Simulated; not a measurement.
# Sc_Ca (0) in a 54-atom cell of CaO (Fm-3m), part 2 of 2

Wanted: the geometry of Sc_Ca at charge 0 in CaO (Fm-3m), and the states that it brings. We take a cell of 54 host atoms with 1 Ca taken out and 1 Sc put in.

Plane-wave PAW DFT, r2SCAN; relaxation and single points of a defect supercell.

So far: The starting structure; Relaxation, r2SCAN.

**3. Single point on the relaxed structure**

Level of this step: plane-wave PAW DFT, r2SCAN; single point of a neutral defect supercell on the structure relaxed with r2SCAN; PAW set soft_1.

The relaxed structure is kept and the sampling changed to a 2×2×2 shifted mesh. This run also reports how far each state near the gap is spread, and the spin density at the nuclei.

The sampling is now a 2×2×2 shifted mesh.

Contents of q0_M1.point/input.yaml:

```yaml
crystal:
  checkpoint: "../q0_M1.relax.run"
  host: checkpoint
basis:
  ecutwfc: 500
  xc_grid: 2
hamiltonian:
  xc: r2scan
  pseudopotentials: { kind: paw, paw: { folder: soft_1 } }
kpoints:
  mp_grid: { grid: [2, 2, 2], shift: [0.5, 0.5, 0.5] }
magnetization:
  spin_polarized: true
  initial_magnetization: 1
  spin_locking: { lock_magnetization: hard }
scf:
  occupations: { method: fermi_dirac, width: 0.01 }
  max_iter: 80
output:
  forces: true
  eigenvalues: true
  charged_corrections:
    epsilon: 3.85
    static_epsilon: 16.67
    defect_position: [0.666667, 0.666667, 0.333333]
  eigenstates: { localisation: true }
  populations: true
  efg: {}
checkpoint:
  read: "../q0_M1.relax.run"
  write: "../q0_M1.point.run"
  compress: false
  write_wavefunctions: false
  write_every: 100000
```

The run is started by

```console
$ dft run input.yaml --threads 4 --pin off --max-ram 15073MiB --backend cpu --events-out ev --progress --plain --runs-dir out
```

Numbers of over 12 decimals in the logs are rounded to 6 here.

The log of the run:

```text
[...]
crystal.checkpoint: the structure is that of <dir>, a `relax` run, at its step 14: its result, under r2scan at a charge of 0 e; 54 atoms read, 1 with a starting moment; crystal.structure_sha256 for this input is
[...]
Crystal: 54 atoms, lattice volume = 744.345 Å³
Basis set: ecut = 500 eV, 18883 PW (Γ), exchange–correlation on 150×150×150 points (8 copies of the dense FFT grid, shifted against one another)
Bands: 271, of which v1, the nominal top of the filled ones, is band 217 counted from 1 (216 counted from 0)
Symmetry: 1 space group operations
[...]
k-points: 4 of 8 (time reversal used)
[...]
Stability of the state it starts from, as read at its close in the collinear treatment: not read, because the mixer in use, unlike msr1, does not test its closes by its own steps (another_mixer); its run was given moments
Starting moments: Σ|m| = 1 μB on 1 of 54 sites; this step starts from the density that it was given
[...]
SCF iter  12: F=-64958.718368 eV  HF=-64958.718368 eV  |F-HF|=6.62e-10  |Δ(HF+E_count)|=   4.31e-9  Δρ=6.05e-7 (↑5.60e-7 ↓6.05e-7)  dr2=5.53e-9  dr2_τ=1.52e-10  dr2_m=1.20e-10  M=1.000 μB ∫|m|=1.110 μB  ethr=4.39e-12  ⟨swp⟩=2.5  Hψ=4424  notcnv=0
SCF 1 converged in 12 iterations: F = -64958.718368 eV  dr2 = 5.53e-9
[...]
this state was not tested for a lower state beside it, because the mixer in use, unlike msr1, does not test its closes by its own steps (another_mixer; see scf.mixing.algorithm and scf.lower_state_search)
SCF converged after 12 iterations
Magnetization: 1.0000 μB (217.0000 up, 216.0000 down)
Absolute magnetization: 1.1106 μB (∫|ρ↑−ρ↓|, with the PAW one-centre terms)
[...]
Per-site moments (μB) at R_I (Å): [(0.010233, 0.982375), (-0.00108455, 0.986246), (0.00778394, 0.987094), [... 51 left out ...]
Free energy (F): -64958.718368 eV
[...]
Internal energy: -64958.718266 eV  (E = F + TS)
E sigma→0 (E₀):  -64958.718317 eV
Entropy (-TS):   -0.000102 eV (-0.002 meV/atom)
Fermi energy:    11.782061 (↑ 11.840568, ↓ 9.560765) eV
[...]
--- Forces (eV/Å), atoms counted from 1 ---
  atom   1  Ca    -0.02154551    -0.02386053    -0.03732098
  atom   2  O      0.02199646     0.01805927    -0.01702272
  [... 6 atoms left out ...]
  atom   9  Ca    -0.07712480     0.08099618    -0.00596902
  [... 3 atoms left out ...]
  atom  13  Ca    -0.02315409     0.01785659     0.09982089
  [... 14 atoms left out ...]
  atom  28  O      0.02174537     0.01233454     0.06137109
  [... 3 atoms left out ...]
  atom  32  O     -0.00190500     0.24731096     0.01415256
  [... 1 atom left out ...]
  atom  34  O     -0.24053079     0.00170632    -0.02348751
  [... 9 atoms left out ...]
  atom  44  O      0.24417270    -0.00242558     0.02039691
  [... 1 atom left out ...]
  atom  46  O      0.00086025    -0.24864032    -0.01491784
  [... 2 atoms left out ...]
  atom  49  Ca    -0.08944072    -0.09140722    -0.03503996
  atom  50  O     -0.02063713    -0.01329883    -0.06523972
  atom  51  Sc     0.00143917     0.00242743     0.00212078
  [... 3 atoms left out ...]
  max |Σ_I F_I| component: 7.63e-2 eV/Å
--- PAW observables at the nuclei: V_zz in 10²¹ V/m², potentials from the cell's mean, atoms counted from 1 ---
  [... 16 lines on atoms farther from the defect left out ...]
  atom   9  Ca V_zz =    +0.656473   η = 0.3524   by run symmetry: allowed
            electrostatic potential = -2216.772987 V   contact ρ = 41613.814339 e/Å³   contact ρ_s (e/Å³): all electrons -0.024394, valence -0.000588
  [... 6 lines on atoms farther from the defect left out ...]
  atom  13  Ca V_zz =    +0.952469   η = 0.0358   by run symmetry: allowed
[...]
atom  28  O  V_zz =    +1.500748   η = 0.0099   by run symmetry: allowed
[...]
atom  32  O  V_zz =    +1.824158   η = 0.0119   by run symmetry: allowed
[...]
atom  34  O  V_zz =    +1.836028   η = 0.0082   by run symmetry: allowed
[...]
atom  44  O  V_zz =    +1.828071   η = 0.0082   by run symmetry: allowed
[...]
atom  46  O  V_zz =    +1.826692   η = 0.0102   by run symmetry: allowed
[...]
atom  49  Ca V_zz =    +0.667196   η = 0.3938   by run symmetry: allowed
[...]
atom  50  O  V_zz =    +1.501928   η = 0.0080   by run symmetry: allowed
[...]
atom  51  Sc V_zz =    -1.429443   η = 0.0628   by run symmetry: allowed
[...]
--- Band table (eV; the first three rows and the last of 8) ---
[...]
[... further k-points left out ...]
--- Löwdin populations: 54 sites ---
  site symbol       q [e]    m [muB]
     0     Ca      8.3350     0.0007
     1      O      7.3651    -0.0019
  [... 6 atoms left out ...]
     8     Ca      8.3311     0.0021
  [... 3 atoms left out ...]
    12     Ca      8.3303     0.0013
  [... 14 atoms left out ...]
    27      O      7.2219    -0.0035
  [... 3 atoms left out ...]
    31      O      7.2447    -0.0028
  [... 1 atom left out ...]
    33      O      7.2446    -0.0028
  [... 9 atoms left out ...]
    43      O      7.2446    -0.0028
  [... 1 atom left out ...]
    45      O      7.2449    -0.0028
  [... 2 atoms left out ...]
    48     Ca      8.3313     0.0020
    49      O      7.2221    -0.0035
    50     Sc      9.9932     0.3112
  [... 3 atoms left out ...]
  spilling = 0.019031 (of n_electrons = 433.000000)
```

Elapsed: 3.3 min, on 4 threads of Intel Xeon Platinum 8259CL at 2.50GHz (Skylake/Cascade Lake), shared host; peak memory 5.5 GiB.

Under r2SCAN at a 2×2×2 shifted mesh the largest force component on this structure is 0.25 eV/Å, so it isn't at rest in these settings.

States next to the filling edge at the first k-point, on the run's own zero (eigenstates.tsv). The participation number counts the atoms that a state is spread over, of 54; bands count from 0.

```csv
spin,band,energy (eV),occupation,participation,largest share on,share
down,210,7.058,1.00,21.2,O26,0.07
down,211,7.061,1.00,19.6,O52,0.10
down,212,7.068,1.00,20.6,O48,0.08
down,213,7.195,1.00,26.0,O20,0.05
down,214,7.339,1.00,26.3,O26,0.05
down,215,7.339,1.00,26.6,O26,0.05
down,216,11.983,0.00,22.1,Sc51,0.17
down,217,11.989,0.00,23.5,Sc51,0.16
down,218,12.011,0.00,21.0,Sc51,0.18
down,219,12.510,0.00,37.1,Sc51,0.08
down,220,12.516,0.00,33.5,Sc51,0.10
up,211,7.060,1.00,19.4,O52,0.10
up,212,7.067,1.00,20.5,O48,0.08
up,213,7.194,1.00,26.0,O20,0.05
up,214,7.340,1.00,26.4,O26,0.05
up,215,7.341,1.00,26.6,O26,0.05
up,216,11.782,1.00,8.5,Sc51,0.32
up,217,11.901,0.00,15.8,Sc51,0.22
up,218,11.917,0.00,14.4,Sc51,0.24
up,219,12.428,0.00,28.4,Sc51,0.11
up,220,12.454,0.00,30.2,Sc51,0.12
up,221,12.467,0.00,32.9,Sc51,0.10
```

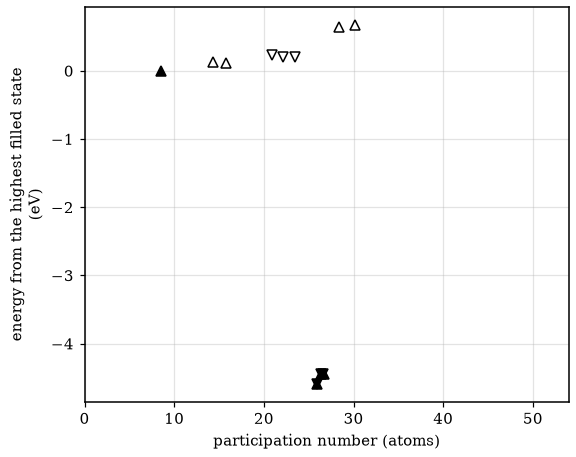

States next to the filling edge at the first k-point: energy against spread. Filled marks are occupied, open marks empty; triangles up and down are the spins.

Under r2SCAN at the first k-point of a 2×2×2 shifted mesh, the highest filled state is spin up, spread over 9 of 54 atoms, and the lowest empty one, 0.12 eV above it, is spin up, spread over 16 of 54 atoms.

Valence electrons by atom (Löwdin), nearest atoms first, with the excess over far atoms of the same element, which can also hold differences between inequivalent host sites (the log counts sites from 0):

```csv
atom,distance from the centre (Å),electrons,excess
Sc51,0.01,9.993,-
O50,2.21,7.222,-0.143
O28,2.22,7.222,-0.143
O44,2.29,7.245,-0.120
O46,2.29,7.245,-0.120
O32,2.29,7.245,-0.120
O34,2.30,7.245,-0.120
Ca9,3.37,8.331,-0.005
```

The largest moments in the atoms' spheres: Sc51 0.17, Ca9 0.01, Ca21 0.01, Ca49 0.01, Ca53 0.01, Ca19 0.01 μB.

Contact couplings A = (2/3) μ0 ge μB gN μN ρs / (2S h), for each element's most abundant magnetic isotope:

```csv
atom,isotope,distance from the centre (Å),contact spin density (e/Å³),A (MHz)
Sc51,45Sc,0.01,-0.285,-46.0
O32,17O,2.29,-0.0190,1.7
O44,17O,2.29,-0.0190,1.7
O46,17O,2.29,-0.0190,1.7
O34,17O,2.30,-0.0189,1.7
O28,17O,2.22,-0.0173,1.6
O50,17O,2.21,-0.0173,1.6
Ca19,43Ca,4.79,-0.0309,1.4
Ca11,43Ca,4.79,-0.0308,1.4
Ca7,43Ca,4.79,-0.0308,1.4
```

From the caveats of place-levels on the r2SCAN run of this state at a 2×2×2 shifted mesh, each cut to its opening words:

- charge 0 (1 μB): its alignment with the host at atomic sites is doubtful: the cell is too small to show whether the defect's potential has decayed: take a larger one
- charge 0 (1 μB): flagged: stability check not made

**4. What came out**

| Property | Result |
| --- | --- |
| charge | 0 |
| total moment | 1.00 μB, locked in the input |
| energy gained in the first finished relaxation of this state as set up | 0.96 eV, from the randomly displaced start |
| largest displacement from the ideal sites | 0.18 Å |
| neighbours of Sc51 | O 2.22, O 2.22, O 2.29, O 2.29, O 2.29, O 2.29 Å |
| move of Sc51 off its site | 0.00 Å |
| highest filled state at the first k-point | spin up, spread over 9 of 54 atoms |
| lowest empty state at the first k-point | 0.12 eV above it, spin up, spread over 16 of 54 atoms |

At charge 0 the cell relaxes by 0.96 eV from its start (a figure that depends in part on that start) in its first finished relaxation; after the last one (r2SCAN) atoms stand up to 0.18 Å from the ideal sites; at the first k-point the highest filled state is spread over 9 of 54 atoms and the lowest empty one lies 0.12 eV above it. place-levels (r2SCAN) holds charge 0 at 1 μB, and puts (+1/0) at 4.24 eV (no change of the lowest state) and (0/−1) at 4.23 eV (with band filling) (no change of the lowest state) above the valence top, with a gap of 4.20 eV. The energy fell by 0.959 eV from the randomly displaced start; against the sites as typed, O28 ends farthest off, by 0.18 Å, once the mean shift is taken out. Keep in mind: r2SCAN makes the gap too small and tends to spread out bound carriers; force components of up to 0.25 eV/Å remain in a run at the final settings.

[Logs are printed without paths, hosts, clocks, repeated set-up lines and the standing remarks that a program may print on its own settings, such as how far it seeks lower states.]

[Hosts, paths, dates, database ids (printed as entryN), source tags and the programs' standing remarks are cut or masked in the printed files.]

[A defect's name tells the site on which it was built; relaxed atoms can leave that site.]

[For some hosts the program warned that the k-mesh of the response run may be too coarse for force constants and the static dielectric constant; such warnings are not shown here.]
